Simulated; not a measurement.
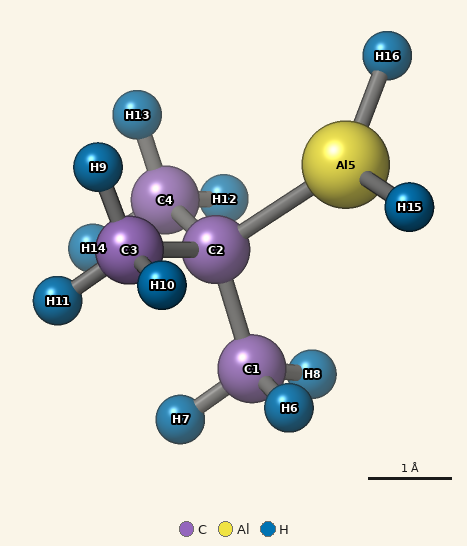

**Figure 1.** The input geometry (ball-and-stick view, seen at a tilt; atoms are numbered from 1 in the order of the input). Sticks mark near contacts.

## Molecular dynamics of C4H11Al (part 1 of 2)

System: C4H11Al, SMILES C[C](C)(C)[AlH2].
Method: RKS BLYP-d3bjatm/def2-SVP.

The geometry comes from this level: PBE0-D4/def2-TZVP. Figures and captions count atoms from 1; the log counts them from 0 in places.

The input:
```yaml
crystal:
  periodic: [false, false, false]
  atoms:
    - {symbol: C, position_ang: [-0.534258, 0.580749, -1.295787]}
    - {symbol: C, position_ang: [-0.011434, -0.029821, 0.005710]}
    - {symbol: C, position_ang: [1.451493, 0.380538, 0.188578]}
    - {symbol: C, position_ang: [-0.108879, -1.550257, -0.067588]}
    - {symbol: Al, position_ang: [-1.048991, 0.718304, 1.515852]}
    - {symbol: H, position_ang: [-0.485121, 1.674212, -1.289031]}
    - {symbol: H, position_ang: [0.067229, 0.235272, -2.149077]}
    - {symbol: H, position_ang: [-1.571019, 0.294528, -1.502670]}
    - {symbol: H, position_ang: [1.896677, -0.053690, 1.090342]}
    - {symbol: H, position_ang: [1.572873, 1.466965, 0.246045]}
    - {symbol: H, position_ang: [2.055213, 0.032835, -0.662243]}
    - {symbol: H, position_ang: [-1.138544, -1.890514, -0.212641]}
    - {symbol: H, position_ang: [0.267031, -2.031458, 0.840230]}
    - {symbol: H, position_ang: [0.483230, -1.935662, -0.909870]}
    - {symbol: H, position_ang: [-1.070885, 2.298427, 1.714938]}
    - {symbol: H, position_ang: [-1.847617, -0.213027, 2.531515]}
basis:
  gaussian: {orbitals: def2-SVP}
hamiltonian: {xc: {name: BLYP}, dispersion: d3bjatm}
md: {timestep: 1 fs, n_steps: 50, ensemble: nvt_langevin, temperature: 1000, initial_velocities: maxwell_boltzmann, friction: 0.01, seed: 170}
```

Launch command:
```bash
dft run in.yaml --threads 4 --pin off --events-out ev --progress --plain --max-ram 10444MiB
```

Log:
```
Functional definition: BLYP
  name "BLYP"
  cite "Becke, Phys. Rev. A 38, 3098 (1988) doi:10.1103/PhysRevA.38.3098"
  cite "Lee, Yang & Parr, Phys. Rev. B 37, 785 (1988) doi:10.1103/PhysRevB.37.785"
  parameter beta = 0.0042
  parameter a = 0.04918
  parameter b = 0.132
  parameter c = 0.2533
  parameter d = 0.349
  exchange = b88_x(beta = beta)
  correlation = lyp_c(a = a, b = b, c = c, d = d)
1463 factors; their error is unknown
mean field evaluation 1: about -10897.8695 eV, gradient 8.1e1 eV
mean field evaluation 2: about -10810.5589 eV, gradient 1.8e2 eV
mean field evaluation 4: about -10915.1072 eV, gradient 1.4e1 eV
mean field evaluation 8: about -10915.5308 eV, gradient 2.3e-1 eV
mean field evaluation 16: about -10915.4642 eV, gradient 3.7e-4 eV
mean field -10915.46419234 eV, -401.1359103011 hartree, gradient 1.8e-5 eV, S^2 0.000000; 0 other end points of the search recorded, 0 dependent functions left out
the calculation of the forces begins
reference -10915.46455854 eV, -401.1359237587 hartree; 24, 24 occupied and 105, 105 virtual orbitals, 1463 factors
md step     0: t =     0.00 fs  T =   937.5 K  F+E_penalty+E_count = -10916.21883961 eV  E_kin = 1.938900 eV  (29 SCF iters)
these checks for a lower state are left out or cut short: starts, cluster_reference, orbital_swaps, neighbouring_geometries, increment
1463 factors; their error is unknown
mean field -10915.38803585 eV, -401.1331116018 hartree, gradient 1.4e-5 eV, S^2 0.000000; 0 other end points of the search recorded, 0 dependent functions left out
the calculation of the forces begins
reference -10915.38840552 eV, -401.1331251869 hartree; 24, 24 occupied and 105, 105 virtual orbitals, 1463 factors
md step     1: t =     1.00 fs  T =   837.0 K  F+E_penalty+E_count = -10916.13917860 eV  E_kin = 1.731143 eV  (28 SCF iters, 3 dispersion substeps)
[... from here on the SCF iterations and repeated set-up lines of each step are left out, up to the last step ...]
md step     2: t =     2.00 fs  T =   759.3 K  F+E_penalty+E_count = -10915.81308138 eV  E_kin = 1.570393 eV  (28 SCF iters, 3 dispersion substeps)
md step     3: t =     3.00 fs  T =   622.6 K  F+E_penalty+E_count = -10915.39428517 eV  E_kin = 1.287583 eV  (29 SCF iters, 3 dispersion substeps)
md step     4: t =     4.00 fs  T =   492.0 K  F+E_penalty+E_count = -10915.07534670 eV  E_kin = 1.017442 eV  (30 SCF iters, 3 dispersion substeps)
md step     5: t =     5.00 fs  T =   478.1 K  F+E_penalty+E_count = -10914.98775630 eV  E_kin = 0.988763 eV  (29 SCF iters, 3 dispersion substeps)
md step     6: t =     6.00 fs  T =   532.9 K  F+E_penalty+E_count = -10915.06691066 eV  E_kin = 1.102124 eV  (30 SCF iters, 3 dispersion substeps)
md step     7: t =     7.00 fs  T =   584.8 K  F+E_penalty+E_count = -10915.17805731 eV  E_kin = 1.209411 eV  (29 SCF iters, 3 dispersion substeps)
md step     8: t =     8.00 fs  T =   602.3 K  F+E_penalty+E_count = -10915.21565356 eV  E_kin = 1.245601 eV  (30 SCF iters, 3 dispersion substeps)
md step     9: t =     9.00 fs  T =   633.2 K  F+E_penalty+E_count = -10915.24244572 eV  E_kin = 1.309506 eV  (30 SCF iters, 3 dispersion substeps)
md step    10: t =    10.00 fs  T =   724.8 K  F+E_penalty+E_count = -10915.44265239 eV  E_kin = 1.498910 eV  (29 SCF iters, 3 dispersion substeps)
md step    11: t =    11.00 fs  T =   847.5 K  F+E_penalty+E_count = -10915.71961309 eV  E_kin = 1.752796 eV  (29 SCF iters, 3 dispersion substeps)
md step    12: t =    12.00 fs  T =   826.6 K  F+E_penalty+E_count = -10915.80086349 eV  E_kin = 1.709565 eV  (28 SCF iters, 3 dispersion substeps)
md step    13: t =    13.00 fs  T =   784.1 K  F+E_penalty+E_count = -10915.61849145 eV  E_kin = 1.621650 eV  (29 SCF iters, 3 dispersion substeps)
md step    14: t =    14.00 fs  T =   644.6 K  F+E_penalty+E_count = -10915.32417641 eV  E_kin = 1.333203 eV  (30 SCF iters, 3 dispersion substeps)
md step    15: t =    15.00 fs  T =   526.6 K  F+E_penalty+E_count = -10915.09345754 eV  E_kin = 1.089024 eV  (30 SCF iters, 3 dispersion substeps)
md step    16: t =    16.00 fs  T =   512.7 K  F+E_penalty+E_count = -10915.01641177 eV  E_kin = 1.060300 eV  (30 SCF iters, 3 dispersion substeps)
md step    17: t =    17.00 fs  T =   516.2 K  F+E_penalty+E_count = -10915.07218999 eV  E_kin = 1.067515 eV  (30 SCF iters, 3 dispersion substeps)
md step    18: t =    18.00 fs  T =   583.2 K  F+E_penalty+E_count = -10915.15910158 eV  E_kin = 1.206084 eV  (30 SCF iters, 3 dispersion substeps)
md step    19: t =    19.00 fs  T =   590.4 K  F+E_penalty+E_count = -10915.15137202 eV  E_kin = 1.221015 eV  (29 SCF iters, 3 dispersion substeps)
md step    20: t =    20.00 fs  T =   548.7 K  F+E_penalty+E_count = -10915.04323944 eV  E_kin = 1.134837 eV  (29 SCF iters, 3 dispersion substeps)
md step    21: t =    21.00 fs  T =   542.0 K  F+E_penalty+E_count = -10915.04338949 eV  E_kin = 1.120851 eV  (30 SCF iters, 3 dispersion substeps)
md step    22: t =    22.00 fs  T =   605.2 K  F+E_penalty+E_count = -10915.24687232 eV  E_kin = 1.251685 eV  (30 SCF iters, 3 dispersion substeps)
md step    23: t =    23.00 fs  T =   689.8 K  F+E_penalty+E_count = -10915.45823222 eV  E_kin = 1.426605 eV  (29 SCF iters, 3 dispersion substeps)
md step    24: t =    24.00 fs  T =   708.7 K  F+E_penalty+E_count = -10915.46705162 eV  E_kin = 1.465678 eV  (29 SCF iters, 3 dispersion substeps)
md step    25: t =    25.00 fs  T =   668.1 K  F+E_penalty+E_count = -10915.30704779 eV  E_kin = 1.381790 eV  (30 SCF iters, 3 dispersion substeps)
md step    26: t =    26.00 fs  T =   589.7 K  F+E_penalty+E_count = -10915.13777457 eV  E_kin = 1.219602 eV  (30 SCF iters, 3 dispersion substeps)
md step    27: t =    27.00 fs  T =   564.5 K  F+E_penalty+E_count = -10915.06351336 eV  E_kin = 1.167465 eV  (30 SCF iters, 3 dispersion substeps)
md step    28: t =    28.00 fs  T =   609.2 K  F+E_penalty+E_count = -10915.08438043 eV  E_kin = 1.260003 eV  (30 SCF iters, 3 dispersion substeps)
md step    29: t =    29.00 fs  T =   589.8 K  F+E_penalty+E_count = -10915.10147057 eV  E_kin = 1.219737 eV  (30 SCF iters, 3 dispersion substeps)
md step    30: t =    30.00 fs  T =   568.6 K  F+E_penalty+E_count = -10915.03075196 eV  E_kin = 1.176036 eV  (30 SCF iters, 3 dispersion substeps)
md step    31: t =    31.00 fs  T =   556.5 K  F+E_penalty+E_count = -10914.91739605 eV  E_kin = 1.150887 eV  (30 SCF iters, 3 dispersion substeps)
md step    32: t =    32.00 fs  T =   584.5 K  F+E_penalty+E_count = -10914.93711501 eV  E_kin = 1.208920 eV  (30 SCF iters, 3 dispersion substeps)
md step    33: t =    33.00 fs  T =   614.7 K  F+E_penalty+E_count = -10915.07064499 eV  E_kin = 1.271228 eV  (30 SCF iters, 3 dispersion substeps)
md step    34: t =    34.00 fs  T =   662.4 K  F+E_penalty+E_count = -10915.19654849 eV  E_kin = 1.370046 eV  (30 SCF iters, 3 dispersion substeps)
md step    35: t =    35.00 fs  T =   684.3 K  F+E_penalty+E_count = -10915.31083927 eV  E_kin = 1.415341 eV  (30 SCF iters, 3 dispersion substeps)
md step    36: t =    36.00 fs  T =   670.3 K  F+E_penalty+E_count = -10915.38237797 eV  E_kin = 1.386290 eV  (29 SCF iters, 3 dispersion substeps)
md step    37: t =    37.00 fs  T =   652.0 K  F+E_penalty+E_count = -10915.38249331 eV  E_kin = 1.348437 eV  (30 SCF iters, 3 dispersion substeps)
md step    38: t =    38.00 fs  T =   621.8 K  F+E_penalty+E_count = -10915.31740375 eV  E_kin = 1.285945 eV  (30 SCF iters, 3 dispersion substeps)
md step    39: t =    39.00 fs  T =   559.8 K  F+E_penalty+E_count = -10915.22582450 eV  E_kin = 1.157822 eV  (31 SCF iters, 3 dispersion substeps)
md step    40: t =    40.00 fs  T =   550.2 K  F+E_penalty+E_count = -10915.13654079 eV  E_kin = 1.138003 eV  (30 SCF iters, 3 dispersion substeps)
md step    41: t =    41.00 fs  T =   508.7 K  F+E_penalty+E_count = -10915.05023705 eV  E_kin = 1.052143 eV  (29 SCF iters, 3 dispersion substeps)
md step    42: t =    42.00 fs  T =   459.0 K  F+E_penalty+E_count = -10914.98893696 eV  E_kin = 0.949247 eV  (30 SCF iters, 3 dispersion substeps)
md step    43: t =    43.00 fs  T =   485.1 K  F+E_penalty+E_count = -10914.98775194 eV  E_kin = 1.003243 eV  (29 SCF iters, 3 dispersion substeps)
md step    44: t =    44.00 fs  T =   547.4 K  F+E_penalty+E_count = -10915.05002214 eV  E_kin = 1.132175 eV  (30 SCF iters, 3 dispersion substeps)
md step    45: t =    45.00 fs  T =   560.2 K  F+E_penalty+E_count = -10915.09535012 eV  E_kin = 1.158535 eV  (30 SCF iters, 3 dispersion substeps)
md step    46: t =    46.00 fs  T =   575.4 K  F+E_penalty+E_count = -10915.14252414 eV  E_kin = 1.190015 eV  (30 SCF iters, 3 dispersion substeps)
md step    47: t =    47.00 fs  T =   573.9 K  F+E_penalty+E_count = -10915.20306231 eV  E_kin = 1.186974 eV  (30 SCF iters, 3 dispersion substeps)
md step    48: t =    48.00 fs  T =   588.1 K  F+E_penalty+E_count = -10915.20856261 eV  E_kin = 1.216255 eV  (30 SCF iters, 3 dispersion substeps)
md step    49: t =    49.00 fs  T =   607.7 K  F+E_penalty+E_count = -10915.16463654 eV  E_kin = 1.256759 eV  (29 SCF iters, 3 dispersion substeps)
these checks for a lower state are left out or cut short: starts, cluster_reference, orbital_swaps, neighbouring_geometries, increment
1463 factors; their error is unknown
mean field -10914.39939816 eV, -401.0967798368 hartree, gradient 1.9e-5 eV, S^2 0.000000; 0 other end points of the search recorded, 0 dependent functions left out
the calculation of the forces begins
reference -10914.39977570 eV, -401.0967937111 hartree; 24, 24 occupied and 105, 105 virtual orbitals, 1463 factors
1463 factors; their error is unknown
mean field evaluation 416: about -10911.3058 eV, gradient 3.2e1 eV
mean field -10914.39939816 eV, -401.0967798368 hartree, gradient 2.4e-5 eV, S^2 0.000000; 1 other end points of the search recorded, 0 dependent functions left out
the calculation of the forces begins
reference -10914.39977570 eV, -401.0967937111 hartree; 24, 24 occupied and 105, 105 virtual orbitals, 1463 factors
md step    50: t =    50.00 fs  T =   639.4 K  F+E_penalty+E_count = -10915.12115362 eV  E_kin = 1.322379 eV  (30 SCF iters, 3 dispersion substeps)
```

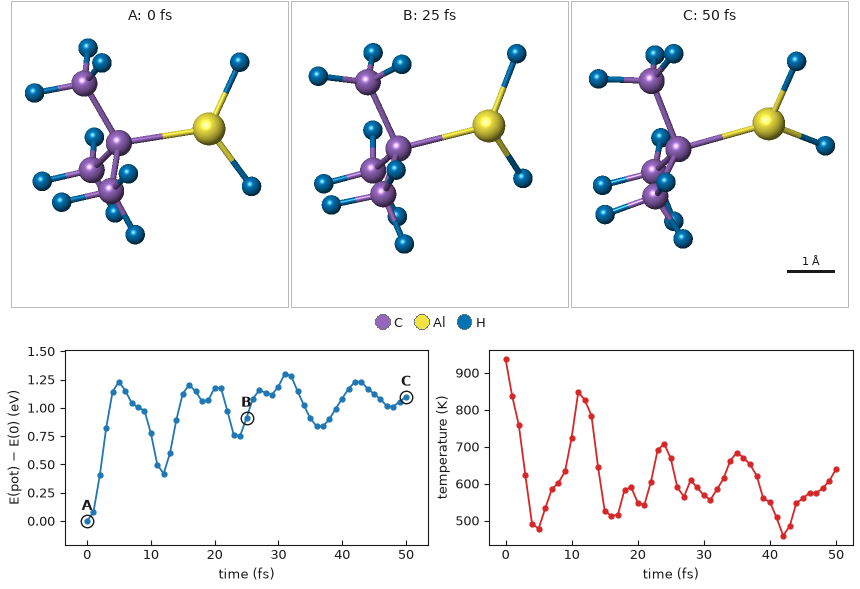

**Figure 2.** Frames of the molecular dynamics (ball-and-stick, seen at a tilt) above the curves, on which the letters mark them. The trajectory kept here has 51 frames over 50 fs. The temperature starts at 938 K, ranges from 459 to 938 K and averages 588 K over the second half. The potential energy ends 1.098 eV above its first value. After an unweighted best fit of the last frame on the first, the root-mean-square displacement is 0.39 Å, and H15 has moved furthest (1.08 Å).

Time and hardware: a run of the calculation behind this (16 atoms in its input) took 82 s (wall time) on 4 threads of Arm Neoverse V1. The host was shared with other jobs. The program was a development build.
